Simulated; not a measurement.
**P: an energy map of one atom**

This session takes P and sets out to map the energy of atom 1 (P) over a plane.

Computed with an electronic-structure code (DFT r2SCAN, scalar-relativistic, plane waves, PAW, unless a step's input says otherwise).

**1. The starting structure**

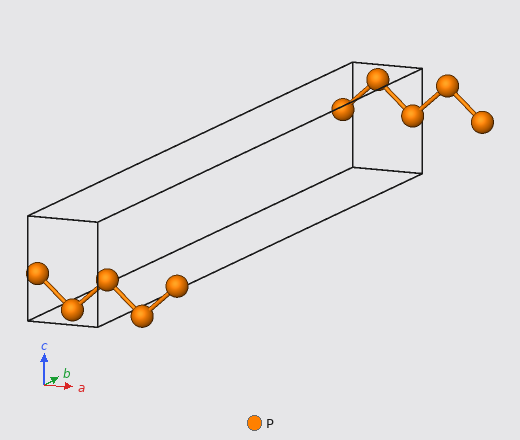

Start, viewed slightly off an axis; phosphorus orange. 2×1×1 cells are drawn. Atoms on the faces are drawn again on the opposite ones.

Coordinates:

```cif
data_structure
_symmetry_space_group_name_H-M 'P 1'
_symmetry_Int_Tables_number 1
_cell_length_a 3.2837
_cell_length_b 34.8570
_cell_length_c 4.6321
_cell_angle_alpha 90.000
_cell_angle_beta 90.000
_cell_angle_gamma 90.000
_cell_volume 530.19
loop_
_atom_site_label
_atom_site_type_symbol
_atom_site_fract_x
_atom_site_fract_y
_atom_site_fract_z
_atom_site_occupancy
P1 P 0.00000 0.97026 0.59215 1
P2 P 0.00000 0.02974 0.40785 1
P3 P 0.50000 0.02974 0.09215 1
P4 P 0.50000 0.97026 0.90785 1
```

It goes back to an entry of the Materials Project, which need not be the stable form.

The cell is taken as given, not relaxed at this level.

**2. Zero of energy**

Reference values: F = -3036.5176 eV; pressure 0.10 GPa; largest force 0.104 eV/Å; gap on the mesh 1.10 eV. It was computed beforehand with the settings of the runs below.

**3. The scan: an energy map of one atom**

Atom 1 (P) is moved by p along (1.000, 0.000, 0.000) and q along (0.000, 0.000, 1.000) (Å), all else fixed; its images in the other cells move with it. Points alike by symmetry are run once.

**4. p = -0.200, q = -0.200**

input.yaml reads:

```yaml
crystal:
  lattice:
    - [3.28372772, 0.0, 0.0]
    - [0.0, 34.85703099, 0.0]
    - [0.0, 0.0, 4.63208471]
  atoms:
    - { symbol: P, position: [-0.0609063896, 0.97026143, 0.5489736167] }
    - { symbol: P, position: [0.0, 0.02973857, 0.40784928] }
    - { symbol: P, position: [0.5, 0.02973857, 0.09215072] }
    - { symbol: P, position: [0.5, 0.97026143, 0.90784928] }
basis:
  ecutwfc: 500
kpoints:
  mp_grid: { grid: [8, 1, 6] }
hamiltonian:
  xc: r2scan
scf:
  occupations: { method: gaussian, width: 0.05 }
output:
  forces: true
  stress: true
  eigenvalues: true
```

The run is started by

```sh
> dft run input.yaml --threads 1 --pin off --max-ram 2560MiB --backend cpu --events-out ev --progress --plain --runs-dir out
```

The program printed, cut to the lines that bear on the results:

```text
Warning: RAYON_NUM_THREADS=1 ignored (pool sized by the plan → 1); use --threads N
[...]
Pseudopotentials: kind: paw
Pseudopotential: P, paw, valence charge 5, recommended cutoff 500 eV (meta_gga), P.paw
Functional definition: r2SCAN
[...]
Crystal: 4 atoms, lattice volume = 530.193 Å³
Basis set: ecut = 500 eV, 13393 PW (Γ), exchange–correlation on 96×1024×144 points (64 copies of the dense FFT grid, shifted against one another)
Bands: 14, of which v1, the nominal top of the filled ones, is band 10 counted from 1 (9 counted from 0)
Symmetry: 1 space group operations
Space group: P1 (ITA 1), of the structure as read, at distance tolerance 8.1e-5 Å
k-points: 26 of 48 (time reversal used)
[...]
SCF iter   1: F=—  HF=-3036.110875 eV  |F-HF|=—  |Δ(HF+E_count)|=         —  Δρ=2.06e-3  dr2=3.52e-2  dr2_τ=3.20e-2  ethr=1.77e-3  ⟨swp⟩=11.3  Hψ=3504  notcnv=0
[...]
SCF iter   8: F=-3036.135020 eV  HF=-3036.135020 eV  |F-HF|=4.42e-8  |Δ(HF+E_count)|=   4.02e-7  Δρ=1.54e-6  dr2=1.30e-8  dr2_τ=3.58e-10  ethr=5.00e-10  ⟨swp⟩=8.8  Hψ=2212  notcnv=0
[...]
SCF converged after 8 iterations
Free energy (F): -3036.135020 eV
[...]
E sigma→0 (E₀):  -3036.135020 eV
Fermi energy:    -3.061347 eV
[...]
--- Forces (eV/Å), atoms counted from 1 ---
  atom   1  P      1.41400352    -0.28901849     1.90861676
  atom   2  P     -0.20664313     0.24948153    -0.10311130
  atom   3  P     -0.16331499     0.28365902    -0.47836474
  atom   4  P     -1.04404675    -0.24411422    -1.32714303
[...]
--- Stress (GPa, compression-positive) ---
        0.129687      -0.231775      -0.435622
       -0.231775       0.334027      -0.364292
       -0.435622      -0.364291      -0.513407
  P = ⅓ Tr σ = -0.0166 GPa (-0.166 kbar)
--- Band table (eV; the first three rows and the last of 26) ---
  k-point 0: bands = ["-19.2295", "-16.2528", "-13.3695", "-9.4352", "-8.5438", "-8.1608", "-6.8240", "-5.3776", "-4.4506", "-3.5755", "-2.1705", "-1.6204", "-0.6637", "0.4950"]
[...]
```

Wall time 48 s (1 thread of AMD EPYC 7R43 (Zen 3), shared host); peak memory 1.5 GiB.

**5. At p = -0.200, q = 0.000**

Changes to input.yaml since step 4:

```diff
@@ -6,3 +6,3 @@
   atoms:
-    - { symbol: P, position: [-0.0609063896, 0.97026143, 0.5489736167] }
+    - { symbol: P, position: [-0.0609063896, 0.97026143, 0.59215072] }
     - { symbol: P, position: [0.0, 0.02973857, 0.40784928] }
```

The run is started by

```sh
> dft run input.yaml --threads 1 --pin off --max-ram 2560MiB --backend cpu --events-out ev --progress --plain --runs-dir out
```

The program printed, cut to the lines that bear on the results:

```text
Warning: RAYON_NUM_THREADS=1 ignored (pool sized by the plan → 1); use --threads N
[...]
Pseudopotentials: kind: paw
Pseudopotential: P, paw, valence charge 5, recommended cutoff 500 eV (meta_gga), P.paw
Functional definition: r2SCAN
[...]
Crystal: 4 atoms, lattice volume = 530.193 Å³
Basis set: ecut = 500 eV, 13393 PW (Γ), exchange–correlation on 96×1024×144 points (64 copies of the dense FFT grid, shifted against one another)
Bands: 14, of which v1, the nominal top of the filled ones, is band 10 counted from 1 (9 counted from 0)
Symmetry: 1 space group operations
Space group: P1 (ITA 1), of the structure as read, at distance tolerance 8.1e-5 Å
k-points: 26 of 48 (time reversal used)
[...]
SCF iter   1: F=—  HF=-3036.241702 eV  |F-HF|=—  |Δ(HF+E_count)|=         —  Δρ=2.08e-3  dr2=3.44e-2  dr2_τ=3.69e-2  ethr=1.77e-3  ⟨swp⟩=11.7  Hψ=3525  notcnv=0
[...]
SCF iter   8: F=-3036.266934 eV  HF=-3036.266934 eV  |F-HF|=1.82e-8  |Δ(HF+E_count)|=   2.54e-7  Δρ=1.66e-6  dr2=1.71e-8  dr2_τ=4.91e-10  ethr=5.00e-10  ⟨swp⟩=9.2  Hψ=2291  notcnv=0
[...]
SCF converged after 8 iterations
Free energy (F): -3036.266934 eV
[...]
E sigma→0 (E₀):  -3036.266934 eV
Fermi energy:    -2.909697 eV
[...]
--- Forces (eV/Å), atoms counted from 1 ---
  atom   1  P      2.51033827    -0.08699848    -0.78281293
  atom   2  P     -0.25806096     0.05994059     0.08209635
  atom   3  P     -0.18065805     0.08119134    -0.04603608
  atom   4  P     -2.07162531    -0.05405379     0.74675369
[...]
--- Stress (GPa, compression-positive) ---
        0.311055      -0.274857      -0.871302
       -0.274857       0.088402       0.022595
       -0.871302       0.022595       0.430416
  P = ⅓ Tr σ = 0.2766 GPa (2.766 kbar)
--- Band table (eV; the first three rows and the last of 26) ---
  k-point 0: bands = ["-19.3930", "-16.8072", "-13.1508", "-9.5771", "-8.2832", "-8.2404", "-7.0403", "-5.5981", "-4.9147", "-3.4246", "-2.3948", "-1.9901", "-0.8134", "0.4618"]
[...]
```

Run time: 48 s. Hardware: 1 thread of AMD EPYC 7R43 (Zen 3), shared host; peak memory 1.5 GiB.

**6. p = -0.200, q = 0.200**

Changes to input.yaml since step 5:

```diff
@@ -6,3 +6,3 @@
   atoms:
-    - { symbol: P, position: [-0.0609063896, 0.97026143, 0.59215072] }
+    - { symbol: P, position: [-0.0609063896, 0.97026143, 0.6353278233] }
     - { symbol: P, position: [0.0, 0.02973857, 0.40784928] }
```

The run is started by

```sh
> dft run input.yaml --threads 1 --pin off --max-ram 2560MiB --backend cpu --events-out ev --progress --plain --runs-dir out
```

The program printed, cut to the lines that bear on the results:

```text
[...]
SCF converged after 8 iterations
Free energy (F): -3035.753111 eV
[...]
E sigma→0 (E₀):  -3035.753111 eV
Fermi energy:    -2.900752 eV
[...]
--- Forces (eV/Å), atoms counted from 1 ---
  atom   1  P      4.41513377     0.01894446    -4.48672123
  atom   2  P     -0.27168140    -0.08528317     0.26630013
  atom   3  P     -0.22525108    -0.09611618     0.37399247
  atom   4  P     -3.91820086     0.16244636     3.84642346
[...]
--- Stress (GPa, compression-positive) ---
        1.274606      -0.311327      -1.525729
       -0.311327      -0.113625       0.401140
       -1.525730       0.401139       1.473939
  P = ⅓ Tr σ = 0.8783 GPa (8.783 kbar)
--- Band table (eV; the first three rows and the last of 26) ---
  k-point 0: bands = ["-19.7014", "-17.2063", "-12.8260", "-9.7306", "-8.3872", "-7.9465", "-7.5686", "-5.9482", "-4.9761", "-3.3437", "-2.5139", "-2.4204", "-0.8423", "0.6368"]
[...]
```

Wall time 52 s (1 thread of AMD EPYC 7R43 (Zen 3), shared host); peak memory 1.5 GiB.

**7. Point p = 0.000, q = -0.200**

Changes to input.yaml since step 6:

```diff
@@ -6,3 +6,3 @@
   atoms:
-    - { symbol: P, position: [-0.0609063896, 0.97026143, 0.6353278233] }
+    - { symbol: P, position: [0.0, 0.97026143, 0.5489736167] }
     - { symbol: P, position: [0.0, 0.02973857, 0.40784928] }
```

The run is started by

```sh
> dft run input.yaml --threads 1 --pin off --max-ram 2560MiB --backend cpu --events-out ev --progress --plain --runs-dir out
```

The program printed, cut to the lines that bear on the results:

```text
Warning: RAYON_NUM_THREADS=1 ignored (pool sized by the plan → 1); use --threads N
[...]
Pseudopotentials: kind: paw
Pseudopotential: P, paw, valence charge 5, recommended cutoff 500 eV (meta_gga), P.paw
Functional definition: r2SCAN
[...]
Crystal: 4 atoms, lattice volume = 530.193 Å³
Basis set: ecut = 500 eV, 13393 PW (Γ), exchange–correlation on 96×1024×144 points (64 copies of the dense FFT grid, shifted against one another)
Bands: 14, of which v1, the nominal top of the filled ones, is band 10 counted from 1 (9 counted from 0)
Symmetry: 2 space group operations
Space group: Pm (ITA 6), of the structure as read, at distance tolerance 8.1e-5 Å
k-points: 20 of 48 (time reversal used)
[...]
SCF iter   1: F=—  HF=-3036.254291 eV  |F-HF|=—  |Δ(HF+E_count)|=         —  Δρ=2.05e-3  dr2=3.53e-2  dr2_τ=3.12e-2  ethr=1.77e-3  ⟨swp⟩=10.8  Hψ=2566  notcnv=0
[...]
SCF iter   8: F=-3036.277464 eV  HF=-3036.277464 eV  |F-HF|=3.14e-8  |Δ(HF+E_count)|=   4.70e-7  Δρ=1.33e-6  dr2=1.34e-8  dr2_τ=3.84e-10  ethr=5.00e-10  ⟨swp⟩=8.7  Hψ=1687  notcnv=0
[...]
SCF converged after 8 iterations
Free energy (F): -3036.277464 eV
[...]
E sigma→0 (E₀):  -3036.277464 eV
Fermi energy:    -3.030904 eV
[...]
--- Forces (eV/Å), atoms counted from 1 ---
  atom   1  P      0.00000000    -0.32216511     2.31790344
  atom   2  P      0.00000000     0.29850978    -0.13517813
  atom   3  P      0.00000000     0.28527435    -0.49535650
  atom   4  P      0.00000000    -0.26159097    -1.68737641
[...]
--- Stress (GPa, compression-positive) ---
        0.040693       0.000000       0.000000
        0.000000       0.365741      -0.395025
        0.000000      -0.395025      -0.717223
  P = ⅓ Tr σ = -0.1036 GPa (-1.036 kbar)
--- Band table (eV; the first three rows and the last of 20) ---
  k-point 0: bands = ["-19.2168", "-16.1941", "-13.3998", "-9.3922", "-8.5408", "-8.1367", "-6.8661", "-5.2548", "-4.6248", "-3.6356", "-2.1302", "-1.4033", "-0.1990", "-0.0209"]
[...]
```

Run time: 39 s. Hardware: 1 thread of AMD EPYC 7R43 (Zen 3), shared host; peak memory 1.4 GiB.

[end of part 1 of 2]
